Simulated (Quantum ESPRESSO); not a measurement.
# CrI2: parallel and opposed starts, part 2 of 3

Wanted: the moments of CrI2 and the energy of each order that was tried.

Quantum ESPRESSO 7.5; PBEsol with U = 3.5 eV on Cr d (ortho-atomic projectors); plane waves with GBRV 1.5 PBEsol potentials, no spin-orbit coupling.

So far, absolute magnetization (μB): step 2 (run 1 (ferro +)) 4.45.

## Step 3: Run 2, typed as antiferro q=(1/2,1/2,0) +−

The cell is doubled to 6 atoms to hold this order. The wavevector q is in fractions of the reciprocal vectors of the crystal's primitive cell, as the cells of these inputs are built from it; moments change sign between cells as cos(2π q·R).

pw.in reads:

```
&CONTROL
  calculation = 'scf'
  prefix = 'pwscf'
  outdir = './tmp'
  pseudo_dir = './pseudo'
  disk_io = 'nowf'
/
&SYSTEM
  ibrav = 0
  nat = 6
  ntyp = 3
  ecutwfc = 40
  ecutrho = 280
  nbnd = 38
  occupations = 'smearing'
  smearing = 'fd'
  degauss = 0.00367493
  nspin = 2
  starting_magnetization(1) = 0.2143
  starting_magnetization(2) = -0.2143
  starting_magnetization(3) = 0
/
&ELECTRONS
  conv_thr = 1.2d-08
  electron_maxstep = 150
  mixing_beta = 0.3
/
ATOMIC_SPECIES
Cr1    51.9961 cr_pbesol_v1.5.uspp.F.UPF
Cr2    51.9961 cr_pbesol_v1.5.uspp.F.UPF
I     126.9045 i_pbesol_v1.uspp.F.UPF
CELL_PARAMETERS bohr
  14.8738529132   -7.4586847632    0.0000000000
  14.8738529132    0.0000000000    0.0000000000
  -6.5620645191    0.0000000000   13.8212603440
ATOMIC_POSITIONS crystal
Cr1     0.0000000000    0.0000000000    0.0000000000
Cr2     0.5000000000    0.0000000000    0.0000000000
I       0.0000000000    0.2763630000    0.7767380000
I       0.5000000000    0.2763630000    0.7767380000
I       0.0000000000    0.7236370000    0.2232620000
I       0.5000000000    0.7236370000    0.2232620000
K_POINTS automatic
3 6 6 0 0 0
HUBBARD {ortho-atomic}
U Cr1-3d 3.5000
U Cr2-3d 3.5000
```

Launch:

```
> OMP_NUM_THREADS=1 mpirun -n 4 pw.x -nk 4 -in pw.in > pw.out
```

The log of the run:

```text
[banner, memory and clock lines left out]
Program PWSCF v.7.5 starts

     Message from routine setup:
     using ibrav=0 with symmetry is DISCOURAGED, use correct ibrav instead

     bravais-lattice index     =            0
     lattice parameter (alat)  =      16.6392  a.u.
     unit-cell volume          =    1533.3221 (a.u.)^3
     number of atoms/cell      =            6
     number of atomic types    =            3
     number of electrons       =        56.00
     number of Kohn-Sham states=           38
     kinetic-energy cutoff     =      40.0000  Ry
     charge density cutoff     =     280.0000  Ry
     scf convergence threshold =      1.2E-08
     mixing beta               =       0.3000
     number of iterations used =            8  plain     mixing
     Exchange-correlation= SLA  PW   PSX  PSC
                           (   1   4  10   8   0   0   0)
     Hubbard projectors: ortho-atomic
     Hubbard parameters of DFT+U (Dudarev formulation) in eV:
     U(Cr1-3d) =  3.5000
     U(Cr2-3d) =  3.5000

     Internal variables: lda_plus_u =T, lda_plus_u_kind = 0

     Internal variables: orbital_resolved =F, hub_pot_fix =F, apply_U = F

     celldm(1)=  16.639215  celldm(2)=   0.000000  celldm(3)=   0.000000
     celldm(4)=   0.000000  celldm(5)=   0.000000  celldm(6)=   0.000000

     crystal axes: (cart. coord. in units of alat)
               a(1) = (   0.893904  -0.448259   0.000000 )
               a(2) = (   0.893904   0.000000   0.000000 )
               a(3) = (  -0.394373   0.000000   0.830644 )

     reciprocal axes: (cart. coord. in units 2 pi/alat)
               b(1) = (  0.000000 -2.230851  0.000000 )
               b(2) = (  1.118689  2.230851  0.531132 )
               b(3) = ( -0.000000  0.000000  1.203886 )

     PseudoPot. # 1 for Cr read from file:
     cr_pbesol_v1.5.uspp.F.UPF
     Pseudo is Ultrasoft + core correction, Zval = 14.0

     PseudoPot. # 2 for Cr read from file:
     cr_pbesol_v1.5.uspp.F.UPF
     Pseudo is Ultrasoft + core correction, Zval = 14.0

     PseudoPot. # 3 for I  read from file:
     i_pbesol_v1.uspp.F.UPF
     Pseudo is Ultrasoft + core correction, Zval =  7.0

     atomic species   valence    mass     pseudopotential
     Cr1              14.00    51.99610     Cr( 1.00)
     Cr2              14.00    51.99610     Cr( 1.00)
     I                 7.00   126.90450     I ( 1.00)

     Starting magnetic structure
     atomic species   magnetization
     Cr1             0.214
     Cr2            -0.214
     I               0.000

      4 Sym. Ops., with inversion, found

   Cartesian axes

     site n.     atom                  positions (alat units)
         1        Cr1    tau(   1) = (   0.0000000   0.0000000   0.0000000  )
         2        Cr2    tau(   2) = (   0.4469518  -0.2241297   0.0000000  )
         3        I      tau(   3) = (  -0.0592830   0.0000000   0.6451926  )
         4        I      tau(   4) = (   0.3876688  -0.2241297   0.6451926  )
         5        I      tau(   5) = (   0.5588131   0.0000000   0.1854512  )
         6        I      tau(   6) = (   1.0057648  -0.2241297   0.1854512  )

     number of k points=    40  Fermi-Dirac smearing, width (Ry)=  0.0037
                       cart. coord. in units 2pi/alat
        k(    1) = (   0.0000000   0.0000000   0.0000000), wk =   0.0092593
        k(    2) = (   0.0000000   0.0000000   0.2006476), wk =   0.0185185
        k(    3) = (   0.0000000   0.0000000   0.4012952), wk =   0.0185185
        k(    4) = (   0.0000000   0.0000000  -0.6019428), wk =   0.0092593
        k(    5) = (   0.1864482   0.3718085   0.0885219), wk =   0.0370370
        [... 35 further k-points ...]

     Dense  grid:   121315 G-vectors     FFT dimensions: (  90,  80,  81)

     Smooth grid:    52353 G-vectors     FFT dimensions: (  72,  60,  64)

     Check: negative core charge=   -0.000002
     Generating pointlists ...
     new r_m :   0.1286 (alat units)  2.1392 (a.u.) for type    1
     new r_m :   0.1286 (alat units)  2.1392 (a.u.) for type    2
     new r_m :   0.1286 (alat units)  2.1392 (a.u.) for type    3

     Initial potential from superposition of free atoms

     starting charge      53.9996, renormalised to      56.0000

     negative rho (up, down):  1.445E-03 1.445E-03

     STARTING HUBBARD OCCUPATIONS:

     =================== HUBBARD OCCUPATIONS ===================
     ------------------------ ATOM    1 ------------------------
     Tr[ns(  1)] (up, down, total) =   3.40000  0.00000  3.40000
     Atomic magnetic moment for atom   1 =   3.40000
     [... lines left out ...]
     ------------------------ ATOM    2 ------------------------
     Tr[ns(  2)] (up, down, total) =   0.00000  3.40000  3.40000
     Atomic magnetic moment for atom   2 =  -3.40000
     [... lines left out ...]
     Number of occupied Hubbard levels =    6.8000

     Atomic wfc used for Hubbard projectors are orthogonalized

     Starting wfcs are   36 randomized atomic wfcs +    2 random wfcs

     Self-consistent Calculation

     iteration #  1     ecut=    40.00 Ry     beta= 0.30
     Davidson diagonalization with overlap
     ethr =  1.00E-02,  avg # of iterations =  4.4

     =================== HUBBARD OCCUPATIONS ===================
     ------------------------ ATOM    1 ------------------------
     Tr[ns(  1)] (up, down, total) =   4.32269  0.25260  4.57529
     Atomic magnetic moment for atom   1 =   4.07009
     [... lines left out ...]
     ------------------------ ATOM    2 ------------------------
     Tr[ns(  2)] (up, down, total) =   0.25260  4.32290  4.57550
     Atomic magnetic moment for atom   2 =  -4.07030
     [... lines left out ...]
     Number of occupied Hubbard levels =    9.1508

     Threshold (ethr) on eigenvalues was too large:
     Diagonalizing with lowered threshold

     Davidson diagonalization with overlap
     ethr =  6.99E-04,  avg # of iterations =  2.0

     negative rho (up, down):  1.420E-03 1.420E-03

     total energy              =    -611.13724406 Ry
     estimated scf accuracy    <       0.42944384 Ry

     total magnetization       =    -0.00 Bohr mag/cell
     absolute magnetization    =     8.76 Bohr mag/cell

     iteration #  2     ecut=    40.00 Ry     beta= 0.30
     Davidson diagonalization with overlap
     ethr =  7.67E-04,  avg # of iterations =  2.0

     negative rho (up, down):  1.709E-03 1.709E-03

     total energy              =    -611.20269647 Ry
     estimated scf accuracy    <       0.08632437 Ry

     total magnetization       =     0.00 Bohr mag/cell
     absolute magnetization    =     8.57 Bohr mag/cell

     [... further iterations left out ...]

     iteration # 11     ecut=    40.00 Ry     beta= 0.30
     Davidson diagonalization with overlap
     ethr =  3.17E-10,  avg # of iterations =  3.6

     negative rho (up, down):  4.133E-03 4.133E-03

     total energy              =    -611.23674138 Ry
     estimated scf accuracy    <       0.00000002 Ry

     total magnetization       =    -0.00 Bohr mag/cell
     absolute magnetization    =     8.90 Bohr mag/cell

     iteration # 12     ecut=    40.00 Ry     beta= 0.30
     Davidson diagonalization with overlap
     ethr =  4.37E-11,  avg # of iterations =  3.4

     negative rho (up, down):  4.133E-03 4.133E-03

     Magnetic moment per site  (integrated on atomic sphere of radius R)
     atom   1 (R=0.129)  charge= 12.3906  magn=  3.7592
     atom   2 (R=0.129)  charge= 12.3906  magn= -3.7592
     atom   3 (R=0.129)  charge=  4.1799  magn=  0.0827
     atom   4 (R=0.129)  charge=  4.1799  magn= -0.0827
     atom   5 (R=0.129)  charge=  4.1799  magn=  0.0827
     atom   6 (R=0.129)  charge=  4.1799  magn= -0.0827

     End of self-consistent calculation

     =================== HUBBARD OCCUPATIONS ===================
     ------------------------ ATOM    1 ------------------------
     Tr[ns(  1)] (up, down, total) =   4.28411  0.21420  4.49831
     Atomic magnetic moment for atom   1 =   4.06992
     [... lines left out ...]
     ------------------------ ATOM    2 ------------------------
     Tr[ns(  2)] (up, down, total) =   0.21420  4.28412  4.49832
     Atomic magnetic moment for atom   2 =  -4.06992
     [... lines left out ...]
     Number of occupied Hubbard levels =    8.9966

     [... lines left out ...]
     the Fermi energy is     4.0234 ev

!    total energy              =    -611.23674164 Ry
     estimated scf accuracy    <          3.4E-09 Ry
     smearing contrib. (-TS)   =      -0.00000000 Ry
     internal energy E=F+TS    =    -611.23674164 Ry

     The total energy is F=E-TS. E is the sum of the following terms:
     one-electron contribution =    -374.21965595 Ry
     hartree contribution      =     201.25977950 Ry
     xc contribution           =    -236.35098951 Ry
     ewald contribution        =    -202.05509450 Ry
     Hubbard energy            =       0.12921883 Ry

     total magnetization       =    -0.00 Bohr mag/cell
     absolute magnetization    =     8.90 Bohr mag/cell

     convergence has been achieved in  12 iterations
```

It took 2.9 min on 4 MPI ranks of Arm Neoverse V2, shared host; peak memory 1.6 GiB.

Spin moment in the atom's sphere by atom:

```csv
atom,spin moment in the atom's sphere (μB)
Cr1,3.76
Cr2,-3.76
I3,0.08
I4,-0.08
I5,0.08
I6,-0.08
```

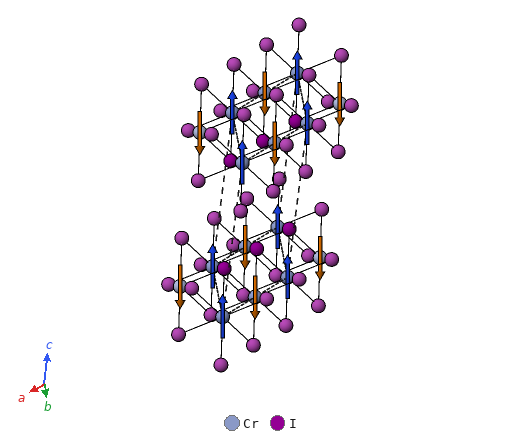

Spin moment in the atom's sphere as arrows, the longest 3.76 μB. Up and down stand for the sign. Arrows give size and sign along the axis of quantisation, drawn up and down the page. The two directions have two colours. Some periodic images of atoms are drawn too.

This step gave:

```yaml
smearing_term_ts: 1.20e-8 eV
magnetization: 0 μB
absolute_magnetization: 8.899 μB
final_state: antiferromagnetic
```

## Step 4: Run 3 (antiferro q=(0,1/2,0) +−)

The cell is doubled to 6 atoms to hold this order.

pw.in reads:

```
&CONTROL
  calculation = 'scf'
  prefix = 'pwscf'
  outdir = './tmp'
  pseudo_dir = './pseudo'
  disk_io = 'nowf'
/
&SYSTEM
  ibrav = 0
  nat = 6
  ntyp = 3
  ecutwfc = 40
  ecutrho = 280
  nbnd = 38
  occupations = 'smearing'
  smearing = 'fd'
  degauss = 0.00367493
  nspin = 2
  starting_magnetization(1) = 0.2143
  starting_magnetization(2) = -0.2143
  starting_magnetization(3) = 0
/
&ELECTRONS
  conv_thr = 1.2d-08
  electron_maxstep = 150
  mixing_beta = 0.3
/
ATOMIC_SPECIES
Cr1    51.9961 cr_pbesol_v1.5.uspp.F.UPF
Cr2    51.9961 cr_pbesol_v1.5.uspp.F.UPF
I     126.9045 i_pbesol_v1.uspp.F.UPF
CELL_PARAMETERS bohr
   7.4369264566   -3.7293423816    0.0000000000
  14.8738529132    7.4586847632    0.0000000000
  -6.5620645191    0.0000000000   13.8212603440
ATOMIC_POSITIONS crystal
Cr1     0.0000000000    0.0000000000    0.0000000000
Cr2     0.0000000000    0.5000000000    0.0000000000
I       0.2763630000    0.1381815000    0.7767380000
I       0.2763630000    0.6381815000    0.7767380000
I       0.7236370000    0.3618185000    0.2232620000
I       0.7236370000    0.8618185000    0.2232620000
K_POINTS automatic
6 3 6 0 0 0
HUBBARD {ortho-atomic}
U Cr1-3d 3.5000
U Cr2-3d 3.5000
```

The log of the run:

```text
     [... lines left out ...]
Program PWSCF v.7.5 starts
     [... lines left out ...]
     number of atoms/cell      =            6
     [... lines left out ...]
     number of electrons       =        56.00
     number of Kohn-Sham states=           38
     kinetic-energy cutoff     =      40.0000  Ry
     charge density cutoff     =     280.0000  Ry
     scf convergence threshold =      1.2E-08
     [... lines left out ...]
      2 Sym. Ops., with inversion, found
     [... lines left out ...]
     number of k points=    56  Fermi-Dirac smearing, width (Ry)=  0.0037
     [... lines left out ...]
     iteration # 14     ecut=    40.00 Ry     beta= 0.30
     [... lines left out ...]
     Magnetic moment per site  (integrated on atomic sphere of radius R)
     atom   1 (R=0.257)  charge= 12.3901  magn=  3.7487
     atom   2 (R=0.257)  charge= 12.3901  magn= -3.7487
     atom   3 (R=0.257)  charge=  4.1797  magn=  0.0075
     atom   4 (R=0.257)  charge=  4.1797  magn= -0.0075
     atom   5 (R=0.257)  charge=  4.1797  magn= -0.0075
     atom   6 (R=0.257)  charge=  4.1797  magn=  0.0075
     [... lines left out ...]
     Tr[ns(  1)] (up, down, total) =   4.28403  0.21571  4.49973
     [... lines left out ...]
     Tr[ns(  2)] (up, down, total) =   0.21570  4.28403  4.49973
     [... lines left out ...]
     the Fermi energy is     4.0851 ev
!    total energy              =    -611.23548242 Ry
     estimated scf accuracy    <          2.5E-09 Ry
     smearing contrib. (-TS)   =      -0.00000000 Ry
     [... lines left out ...]
     total magnetization       =     0.00 Bohr mag/cell
     absolute magnetization    =     8.77 Bohr mag/cell
     convergence has been achieved in  14 iterations
```

It took 3.2 min on 4 MPI ranks; peak memory 1.4 GiB.

Spin moment in the atom's sphere by atom:

```csv
atom,spin moment in the atom's sphere (μB)
Cr1,3.75
Cr2,-3.75
I3,0.01
I4,-0.01
I5,-0.01
I6,0.01
```

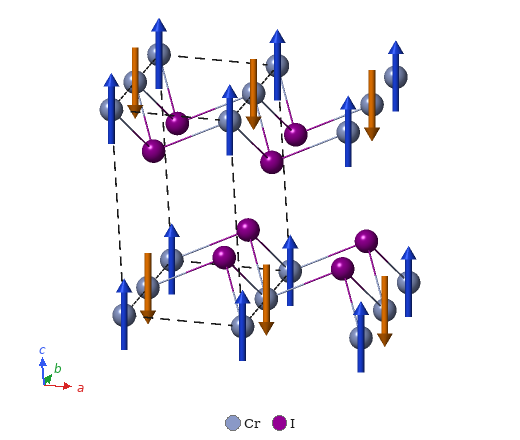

Spin moment in the atom's sphere as arrows, the longest 3.75 μB. Up and down stand for the sign. Arrows give size and sign along the axis of quantisation, drawn up and down the page. The two directions have two colours. Bonds to atoms that aren't drawn are left out. 2×1×1 cells are drawn. Some periodic images of atoms are drawn too.

Numbers from this step:

```
smearing term TS       : 2.40e-8 eV
magnetization          : 0 μB
absolute magnetization : 8.772 μB
final state            : antiferromagnetic
```

## Step 5: Start 4: no spin polarisation

pw.in reads:

```
&CONTROL
  calculation = 'scf'
  prefix = 'pwscf'
  outdir = './tmp'
  pseudo_dir = './pseudo'
  disk_io = 'nowf'
/
&SYSTEM
  ibrav = 0
  nat = 3
  ntyp = 2
  ecutwfc = 40
  ecutrho = 280
  nbnd = 21
  occupations = 'smearing'
  smearing = 'fd'
  degauss = 0.00367493
/
&ELECTRONS
  conv_thr = 6d-09
  electron_maxstep = 150
  mixing_beta = 0.3
/
ATOMIC_SPECIES
Cr     51.9961 cr_pbesol_v1.5.uspp.F.UPF
I     126.9045 i_pbesol_v1.uspp.F.UPF
CELL_PARAMETERS bohr
   7.4369264566   -3.7293423816    0.0000000000
   7.4369264566    3.7293423816    0.0000000000
  -6.5620645191    0.0000000000   13.8212603440
ATOMIC_POSITIONS crystal
Cr      0.0000000000    0.0000000000    0.0000000000
I       0.2763630000    0.2763630000    0.7767380000
I       0.7236370000    0.7236370000    0.2232620000
K_POINTS automatic
6 6 6 0 0 0
HUBBARD {ortho-atomic}
U Cr-3d 3.5000
```

The log of the run:

```text
     [... lines left out ...]
Program PWSCF v.7.5 starts
     [... lines left out ...]
     number of atoms/cell      =            3
     [... lines left out ...]
     number of electrons       =        28.00
     number of Kohn-Sham states=           21
     kinetic-energy cutoff     =      40.0000  Ry
     charge density cutoff     =     280.0000  Ry
     scf convergence threshold =      6.0E-09
     [... lines left out ...]
      4 Sym. Ops., with inversion, found
     [... lines left out ...]
     number of k points=    68  Fermi-Dirac smearing, width (Ry)=  0.0037
     [... lines left out ...]
     iteration # 34     ecut=    40.00 Ry     beta= 0.30
     [... lines left out ...]
     Tr[ns(  1)] =   4.52552
     [... lines left out ...]
     the Fermi energy is     4.4693 ev
!    total energy              =    -305.36876643 Ry
     estimated scf accuracy    <          3.8E-09 Ry
     smearing contrib. (-TS)   =      -0.00000000 Ry
     [... lines left out ...]
     convergence has been achieved in  34 iterations
```

Elapsed: 57 s, on 4 MPI ranks; peak memory 0.45 GiB.

This step gave:

* smearing term TS: 9.95e-9 eV
* final state: non-magnetic (no spin polarisation)

## Step 6: A faulty input

One input was spoiled on purpose, to see how the program answers.

pw.in reads:

```
&CONTROL
  calculation = 'scf'
  prefix = 'pwscf'
  outdir = './tmp'
  pseudo_dir = './pseudo'
  disk_io = 'nowf'
/
&SYSTEM
  ibrav = 0
  nat = 3
  ntyp = 2
  encut = 500
  ecutwfc = 40
  ecutrho = 280
  nbnd = 23
  occupations = 'smearing'
  smearing = 'fd'
  degauss = 0.00367493
  nspin = 2
  starting_magnetization(1) = 0.2143
  starting_magnetization(2) = 0
/
&ELECTRONS
  conv_thr = 6d-09
  electron_maxstep = 100
  mixing_beta = 0.3
/
ATOMIC_SPECIES
Cr     51.9961 cr_pbesol_v1.5.uspp.F.UPF
I     126.9045 i_pbesol_v1.uspp.F.UPF
CELL_PARAMETERS angstrom
   3.9354520000   -1.9734830000    0.0000000000
   3.9354520000    1.9734830000    0.0000000000
  -3.4724950000    0.0000000000    7.3138960000
ATOMIC_POSITIONS crystal
Cr      0.0000000000    0.0000000000    0.0000000000
I       0.2763630000    0.2763630000    0.7767380000
I       0.7236370000    0.7236370000    0.2232620000
K_POINTS automatic
6 6 6 0 0 0
HUBBARD {ortho-atomic}
U Cr-3d 3.5000
```

The log of the run:

```text
     [... lines left out ...]
Program PWSCF v.7.5 starts
     Error in routine  read_namelists (1):
      bad line in namelist &system: "  encut = 500" (error could be in the previous line)
 %%%%%%%%%%%%%%%%%%%%%%%%%%%%%%%%%%%%%%%%%%%%%%%%%%%%%%%%%%%%%%%%%%%%%%%%%%%%%%
     stopping ...
```

It took 0.73 s on 4 MPI ranks; peak memory 0.05 GiB.

The program refused the input before any cycle.

The program's message: “read_namelists (1): bad line in namelist &system: " encut = 500" (error could be in the previous line)”

The fault put into the input: a keyword of another program.

## Step 7: Ranking

An order is kept where moments of 0.15 μB or more survive with the typed signs; meshes match where a doubled cell samples the same k points as the first cell.

Orders:

```csv
start,final state,typed order kept,energy over the lowest (meV a seeded atom),largest site moment (μB),net moment (μB a cell of the first run),mesh matched,CPU time (s)
ferro +,ferromagnetic,yes,2.731,3.767,4,yes,219
"antiferro q=(1/2,1/2,0) +-",antiferromagnetic,yes,0,3.759,0,yes,692.7
"antiferro q=(0,1/2,0) +-",antiferromagnetic,yes,8.566,3.749,0,yes,772.8
no spin polarisation,non-magnetic,-,3396,0,0,yes,226.4
```

## Step 8: Couplings from the energies

E = −Σ J e·e over ordered pairs of unit vectors, so each pair counts twice. As many shells are taken as there are differences of energy, so the couplings are solved for and no residual tests the model; further shells are folded in, and shells whose pairs keep their relative signs in all orders cancel and are not probed. Couplings from the energies:

```csv
pair,distance (Å),neighbours an atom,J (meV)
Cr-Cr,3.947,2,1.8
Cr-Cr,4.403,4,-0.3414
```

(Part 2 of 3 ends here.)

[Logs and program files are shortened in this print: banners, set-up blocks, solver, clock and traceback lines can be left out without a mark of their own.]

[Logs are printed without paths, hosts, clocks, repeated set-up lines and the standing remarks that a program may print on its own settings, such as how far it seeks lower states.]

[Hosts, paths, dates, database ids (printed as entryN), source tags and the programs' standing remarks are cut or masked in the printed files.]

[Where a cell is said to come from a database of computed structures, the database is the Materials Project.]
